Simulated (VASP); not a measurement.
# A VASP study of GaS (PBEsol + D3(BJ)): structure first, properties next, part 7 of 7

Aim: relax GaS with PBEsol + D3(BJ), compute its properties on that cell and hold them against experiment. The start is a cell from a database of measured crystal structures.

VASP 6.6.1, plane waves and PAW; the level of theory is named at each step.

Still holding for the runs below: Spin-orbit coupling is off here; it would split degenerate levels.

So far, least gap on mesh and path (eV): step 5 (band structure (PBEsol + D3(BJ)), PBEsol with D3(BJ)) 1.28; step 9 (band structure (PBEsol + D3(BJ) + SOC)) 1.28; step 11 (band structure (HSE06)) 2.11.

## 12. Band structure (TB-mBJ)

This step: TB-mBJ; plane waves and PAW (Ga_d, S) (VASP 6.6.1).

The mesh alone shows little of the dispersion and can miss band extrema, so KPOINTS_OPT adds a path through the symmetry points after the self-consistent cycle. TB-mBJ is a local potential fitted to gaps: it costs far less than a hybrid but gives no energy.

INCAR

```
SYSTEM = GaS
PREC = Accurate
ENCUT = 400
EDIFF = 1E-06
NELM = 150
ISMEAR = 0
SIGMA = 0.05
LREAL = .FALSE.
ALGO = Normal
METAGGA = MBJ
LASPH = .TRUE.
NBANDS = 59
LORBIT = 11
LWAVE = .FALSE.
LCHARG = .FALSE.
KPAR = 4
```

POSCAR

```
GaS
1.0
    3.5318761398      0.0000000000      0.0000000000
   -1.7659380699      3.0586944601      0.0000000000
    0.0000000000      0.0000000000     14.9942721555
Ga S
4 4
Direct
    0.3333333333      0.6666666667      0.1694662633
    0.6666666667      0.3333333333      0.6694662633
    0.3333333333      0.6666666667      0.3305337367
    0.6666666667      0.3333333333      0.8305337367
    0.3333333333      0.6666666667      0.5967427434
    0.6666666667      0.3333333333      0.0967427434
    0.3333333333      0.6666666667      0.9032572566
    0.6666666667      0.3333333333      0.4032572566
```

KPOINTS

```
Automatic mesh
0
Gamma
6 6 2
0 0 0
```

KPOINTS_OPT

```
Line mode
12
Line-mode
Reciprocal
  0.00000000   0.00000000   0.00000000 GAMMA
  0.50000000   0.00000000   0.00000000 M

  0.50000000   0.00000000   0.00000000 M
  0.33333333   0.33333333   0.00000000 K

  0.33333333   0.33333333   0.00000000 K
  0.00000000   0.00000000   0.00000000 GAMMA

  0.00000000   0.00000000   0.00000000 GAMMA
  0.00000000   0.00000000   0.50000000 A

  0.00000000   0.00000000   0.50000000 A
  0.50000000   0.00000000   0.50000000 L

  0.50000000   0.00000000   0.50000000 L
  0.33333333   0.33333333   0.50000000 H

  0.33333333   0.33333333   0.50000000 H
  0.00000000   0.00000000   0.50000000 A

  0.50000000   0.00000000   0.50000000 L
  0.50000000   0.00000000   0.00000000 M

  0.33333333   0.33333333   0.00000000 K
  0.33333333   0.33333333   0.50000000 H
```

Potentials, in the order of the species: Ga_d and S (PBE family, release 64).

Launch:

```bash
> mpirun -np 4 vasp_std
```

What it wrote:

```text
[banner, memory and clock lines left out]
running    4 mpi-ranks, on    1 nodes
 distrk:  each k-point on    1 cores,    4 groups
 distr:  one band on    1 cores,    1 groups

 POSCAR found type information on POSCAR GaS
 POSCAR found :  2 types and       8 ions
 [... a notice as in an earlier step ...]

 LDA part: xc-table for (None), standard interpolation
 POSCAR, INCAR and KPOINTS ok, starting setup
 FFT: planning ... GRIDC
 FFT: planning ... GRID_SOFT
 FFT: planning ... GRID
 WAVECAR not read
 entering main loop
       N       E                     dE             d eps       ncg     rms          rms(c)
DAV:   1     0.124094604124E+04    0.12409E+04   -0.27184E+04  1861   0.165E+03
DAV:   2     0.659292380132E+03   -0.58165E+03   -0.53095E+03  1764   0.470E+02
DAV:   3     0.544842119878E+03   -0.11445E+03   -0.11056E+03  1976   0.148E+02
DAV:   4     0.537217888124E+03   -0.76242E+01   -0.75438E+01  2077   0.399E+01
DAV:   5     0.536933457426E+03   -0.28443E+00   -0.28394E+00  2200   0.762E+00    0.268E+01
DAV:   6     0.540420406686E+03    0.34869E+01   -0.17145E+01  2526   0.604E+01    0.157E+01
DAV:   7     0.541303263330E+03    0.88286E+00   -0.49575E+00  2263   0.196E+01    0.245E+01
DAV:   8     0.541803866930E+03    0.50060E+00   -0.81071E-01  2096   0.533E+00    0.253E+01
DAV:   9     0.541476834964E+03   -0.32703E+00   -0.29123E-01  1956   0.204E+00    0.271E+01
DAV:  10     0.543798227375E+03    0.23214E+01   -0.13843E+00  2146   0.184E+01    0.388E+00
DAV:  11     0.543941948479E+03    0.14372E+00   -0.11340E+00  1809   0.619E+00    0.606E+00
DAV:  12     0.544648991397E+03    0.70704E+00   -0.28710E-01  1891   0.304E+00    0.448E+00
DAV:  13     0.544649151687E+03    0.16029E-03   -0.10928E-01  2162   0.307E+00    0.231E+00
DAV:  14     0.544556421375E+03   -0.92730E-01   -0.64937E-02  1822   0.895E-01    0.204E+00
DAV:  15     0.544681171364E+03    0.12475E+00   -0.10730E-02  1880   0.622E-01    0.137E+00
DAV:  16     0.544441025211E+03   -0.24015E+00   -0.24218E-02  1875   0.104E+00    0.148E+00
DAV:  17     0.544424684557E+03   -0.16341E-01   -0.21064E-02  1984   0.611E-01    0.679E-01
DAV:  18     0.544343060516E+03   -0.81624E-01   -0.67153E-03  2114   0.271E-01    0.688E-01
DAV:  19     0.544381369015E+03    0.38308E-01   -0.97069E-04  2216   0.235E-01    0.399E-01
DAV:  20     0.544377125514E+03   -0.42435E-02   -0.48553E-03  2170   0.516E-01    0.363E-01
DAV:  21     0.544359966437E+03   -0.17159E-01   -0.26611E-03  1811   0.232E-01    0.318E-01
DAV:  22     0.544379665795E+03    0.19699E-01   -0.38426E-04  1881   0.155E-01    0.221E-01
DAV:  23     0.544384698449E+03    0.50327E-02   -0.14903E-04  1876   0.104E-01    0.161E-01
DAV:  24     0.544389682598E+03    0.49841E-02   -0.12039E-04  1916   0.372E-02    0.164E-01
DAV:  25     0.544389640310E+03   -0.42289E-04   -0.23919E-05  1838   0.221E-02    0.126E-01
DAV:  26     0.544391011645E+03    0.13713E-02   -0.76496E-05  2085   0.649E-02    0.545E-02
DAV:  27     0.544390766910E+03   -0.24474E-03   -0.83116E-05  1832   0.249E-02    0.489E-02
DAV:  28     0.544390928230E+03    0.16132E-03   -0.51998E-06  1516   0.937E-03    0.450E-02
DAV:  29     0.544390404815E+03   -0.52341E-03   -0.46146E-06  1551   0.116E-02    0.486E-02
DAV:  30     0.544391295432E+03    0.89062E-03   -0.10661E-05  1636   0.138E-02    0.233E-02
[...]
DAV:  38     0.544390206303E+03   -0.27865E-03   -0.14149E-07  1132   0.347E-03    0.253E-03
DAV:  39     0.544390079679E+03   -0.12662E-03   -0.11327E-07   893   0.156E-03    0.204E-03
DAV:  40     0.544389937953E+03   -0.14173E-03   -0.30045E-08   880   0.129E-03    0.140E-03
DAV:  41     0.544389838662E+03   -0.99291E-04   -0.27866E-08   874   0.691E-04    0.122E-03
DAV:  42     0.544389559572E+03   -0.27909E-03   -0.15848E-08   880   0.608E-04    0.145E-03
DAV:  43     0.544389314002E+03   -0.24557E-03   -0.13409E-08   871   0.803E-04    0.256E-03
DAV:  44     0.544389233868E+03   -0.80134E-04   -0.13756E-08   871   0.634E-04    0.165E-03
DAV:  45     0.544389174431E+03   -0.59438E-04   -0.75994E-09   868   0.407E-04    0.906E-04
DAV:  46     0.544389175519E+03    0.10880E-05   -0.34896E-09   862   0.348E-04    0.485E-04
DAV:  47     0.544389165572E+03   -0.99470E-05   -0.16019E-09   862   0.243E-04    0.323E-04
DAV:  48     0.544389162200E+03   -0.33716E-05   -0.49783E-10   862   0.166E-04    0.790E-05
DAV:  49     0.544389161265E+03   -0.93567E-06   -0.30587E-10   862   0.145E-04
   1 F= 0.54438916E+03 E0= 0.54438916E+03  d E =-.524251E-14
 Start KPOINTS_OPT (optional k-point list driver)
k-point batch [1-14\108]
       N       E                     dE             ncg
DAV:   1     0.409324950219E+04   -0.12776E+05     1918
DAV:   2    -0.451332572898E+04   -0.86066E+04     1708
DAV:   3    -0.616344450412E+04   -0.16501E+04     2021
DAV:   4    -0.626700838547E+04   -0.10356E+03     2016
DAV:   5    -0.627059684519E+04   -0.35885E+01     2112
DAV:   6    -0.627076266329E+04   -0.16582E+00     2362
DAV:   7    -0.627076505842E+04   -0.23951E-02     2208
DAV:   8    -0.627076509722E+04   -0.38794E-04     2359
DAV:   9    -0.627076509755E+04   -0.33234E-06     1504
[...]
k-point batch [99-108\108]
       N       E                     dE             ncg
DAV:   1     0.120624843063E+05   -0.22568E+05     1412
DAV:   2     0.610366618278E+04   -0.59588E+04     1212
DAV:   3     0.499518115375E+04   -0.11085E+04     1400
DAV:   4     0.493028531845E+04   -0.64896E+02     1447
DAV:   5     0.492790660460E+04   -0.23787E+01     1536
DAV:   6     0.492776909235E+04   -0.13751E+00     1724
DAV:   7     0.492776799548E+04   -0.10969E-02     1568
DAV:   8     0.492776797131E+04   -0.24171E-04     1687
DAV:   9     0.492776797114E+04   -0.17115E-06     1032
```

Wall time 2.1 min (4 MPI ranks of Intel Xeon 6975P-C (Granite Rapids), shared host); peak memory 1.3 GiB.

OUTCAR, selected parts (step 12):

```text
   NELECT =      76.0000    total number of electrons

 E-fermi :   4.9675

 k-point     1 :       0.0000    0.0000    0.0000
  band No.  band energies     occupation
    ...
     34       3.0234      2.00000
     35       3.1176      2.00000
     36       3.1177      2.00000
     37       3.1769      2.00000
     38       4.7173      2.00000
     39       7.6547      0.00000
     40       8.2203      0.00000
     41       8.6334      0.00000
     42       8.9607      0.00000
     43      10.0375      0.00000
    ...

  Total     -405.5029476   -405.5029476   -415.1787831      0.0000000      0.0000000      0.0000000
  in kB    -4010.8613311  -4010.8613312  -4106.5657757      0.0000000      0.0000000      0.0000000
  external PRESSURE =   -4042.7628127 kB  Pullay stress =       0.0000000 kB

 POSITION                                       TOTAL-FORCE (eV/Angst)
 -----------------------------------------------------------------------------------
     -0.00000      2.03913      2.54102         0.000000     -0.000000      2.768134
      1.76594      1.01956     10.03816         0.000000      0.000000      2.768134
     -0.00000      2.03913      4.95611        -0.000000     -0.000000     -2.768134
      1.76594      1.01956     12.45325         0.000000      0.000000     -2.768134
     -0.00000      2.03913      8.94772         0.000000     -0.000000      0.914536
      1.76594      1.01956      1.45059         0.000000     -0.000000      0.914536
     -0.00000      2.03913     13.54369         0.000000     -0.000000     -0.914536
      1.76594      1.01956      6.04655         0.000000     -0.000000     -0.914536
 -----------------------------------------------------------------------------------
    total drift:                               -0.000000      0.000000     -0.000000

  FREE ENERGIE OF THE ION-ELECTRON SYSTEM (eV)
  ---------------------------------------------------
  free  energy   TOTEN  =       544.3891612646 eV

  energy  without entropy=      544.3891612646  energy(sigma->0) =      544.38916126

[... 9 parts as in an earlier step ...]

[... 8 further parts left out ...]
```

This functional is a potential without an energy, so its energies, forces and stress mean nothing and are not read.

Numbers from this step:

```
SCF cycles                        : 49
bands                             : 59
irreducible k-points              : 14
Fermi energy                      : 4.968 eV
least gap on mesh and path        : 2.011 eV
least direct gap on mesh and path : 2.937 eV
```

The electronic bands at the labelled points (eV, zero at the valence-band top; v1 is the highest filled band, c1 the lowest empty one):

| point | v4 | v3 | v2 | v1 | c1 | c2 | c3 | c4 |
| --- | --- | --- | --- | --- | --- | --- | --- | --- |
| Γ | -1.60 | -1.60 | -1.54 | 0.00 | 2.94 | 3.50 | 3.92 | 4.24 |
| M | -2.72 | -2.41 | -2.26 | -1.65 | 2.01 | 2.61 | 2.69 | 3.40 |
| K | -2.50 | -2.50 | -1.98 | -1.98 | 2.13 | 2.67 | 4.22 | 4.22 |
| Γ | -1.60 | -1.60 | -1.54 | 0.00 | 2.94 | 3.50 | 3.92 | 4.24 |
| A | -1.63 | -1.63 | -0.69 | -0.69 | 3.29 | 3.29 | 4.05 | 4.05 |
| L | -2.65 | -2.65 | -1.94 | -1.94 | 2.29 | 2.29 | 3.04 | 3.04 |
| H | -2.71 | -2.71 | -1.86 | -1.86 | 2.37 | 2.37 | 3.95 | 3.95 |
| A | -1.63 | -1.63 | -0.69 | -0.69 | 3.29 | 3.29 | 4.05 | 4.05 |
| jump to L | -2.65 | -2.65 | -1.94 | -1.94 | 2.29 | 2.29 | 3.04 | 3.04 |
| M | -2.72 | -2.41 | -2.26 | -1.65 | 2.01 | 2.61 | 2.69 | 3.40 |
| jump to K | -2.50 | -2.50 | -1.98 | -1.98 | 2.13 | 2.67 | 4.22 | 4.22 |
| H | -2.71 | -2.71 | -1.86 | -1.86 | 2.37 | 2.37 | 3.95 | 3.95 |

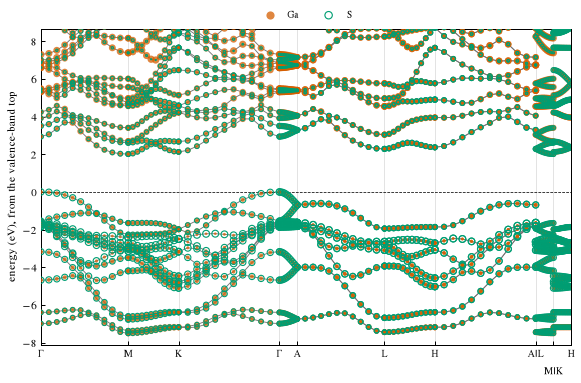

Electronic bands along the path; dots are coloured as in the legend, and their area grows with the weight.

The gap moves by +0.73 eV against PBEsol with D3(BJ).

## 13. What came out

| Quantity | Value |
| --- | --- |
| relaxed volume | 20.25 Å³/atom |
| relaxed conventional cell a, b, c | 3.532, 3.532, 14.994 Å; angles 90.0, 90.0, 120.0° |
| space group after relaxing, within 0.02 Å | P6_3/mmc (No. 194) |
| band gap | 1.28 eV, indirect (least direct gap of that run 1.75 eV) |
| gap among the points of the DOS mesh alone, an upper bound | 1.29 eV |
| highest zone-centre mode | 369 cm⁻¹ |
| strongest peak of ε2, mean over directions | 4.94 eV |
| ε1 at zero frequency, no local fields, mean | 8.00 |
| band gap (PBEsol + D3(BJ) + SOC) | 1.28 eV, indirect (least direct gap of that run 1.76 eV) |
| band gap (HSE06) | 2.11 eV, indirect (least direct gap of that run 2.92 eV) |
| band gap (TB-mBJ) | 2.01 eV, indirect (least direct gap of that run 2.94 eV) |

What this shows: With PBEsol + D3(BJ), GaS relaxes to 20.25 Å³/atom in space group P6_3/mmc (held by the symmetry of the run) and has an indirect gap of 1.28 eV (2.11 eV with HSE06). Against the listed cell the volume lies -6.1 % (a -1.5 %, c -3.3 %). Vibrations at Γ (PBEsol + D3(BJ)): The highest mode in this list at Γ, 368.6 cm⁻¹, has its largest share on Ga (52 % of the kinetic energy). Band structure (PBEsol + D3(BJ) + SOC): The path shows an indirect gap of 1.28 eV (valence top at Γ, conduction bottom at M). The least direct gap is 1.76 eV. Band structure (HSE06): The path shows an indirect gap of 2.11 eV (valence top at Γ, conduction bottom at M). The least direct gap is 2.92 eV. Band structure (TB-mBJ): On this path the gap is indirect, 2.01 eV, with the valence top at Γ and the conduction bottom at M. The least direct gap is 2.94 eV. The other levels ran on the cell relaxed with PBEsol + D3(BJ), and without spin-orbit coupling unless named. The gaps belong to a cell whose volume lies -6.1 % from the listed one, and gaps move with volume, which bears on their distance from experiment. LASPH was switched on together with spin-orbit coupling, so shifts put down to the coupling hold both changes. Semilocal functionals usually underestimate gaps. Modes at Γ alone can't show that the crystal is stable at other wave vectors, and the LO-TO splitting is not included. No search among competing phases was made, and a listed structure need not be the one stable at ambient conditions. All values are for a static lattice at zero temperature.

Calculation against experiment:

```
                 quantity  measured  PBEsol with D3(BJ)  PBEsol with D3(BJ), spin-orbit coupling            HSE06           TB-mBJ
band gap (least gap) (eV)      2.58     1.28 (-1.30 eV)                          1.28 (-1.30 eV)  2.11 (-0.47 eV)  2.01 (-0.57 eV)
```

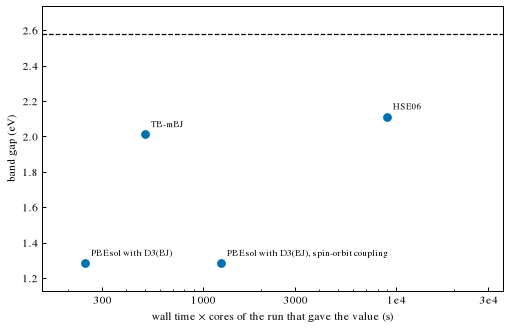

The band gap by level, against the cost of each run; the dashed line is the measured value.

Measured values from pmc:11054839 (2024).

How well it matches: For the band gap, of the levels listed nearest comes HSE06 (-0.47 eV, a clear miss) and farthest PBEsol with D3(BJ), spin-orbit coupling (-1.30 eV, a clear miss). An optical gap can lie under the band gap by the exciton's binding. Zero-point and thermal motion shift the measured gap.

[Lines on the potential files, build, host, timing and source positions are cut from VASP's logs without a mark.]

[Logs are printed without paths, hosts, clocks, repeated set-up lines and the standing remarks that a program may print on its own settings, such as how far it seeks lower states.]

[Hosts, paths, dates, database ids (printed as entryN), source tags and the programs' standing remarks are cut or masked in the printed files.]

[A measured line is paired with the nearest computed mode of its activity, which favours agreement.]

[In band tables of VASP the shares of atoms and orbitals are scaled to a sum of 1 inside the atoms' spheres.]
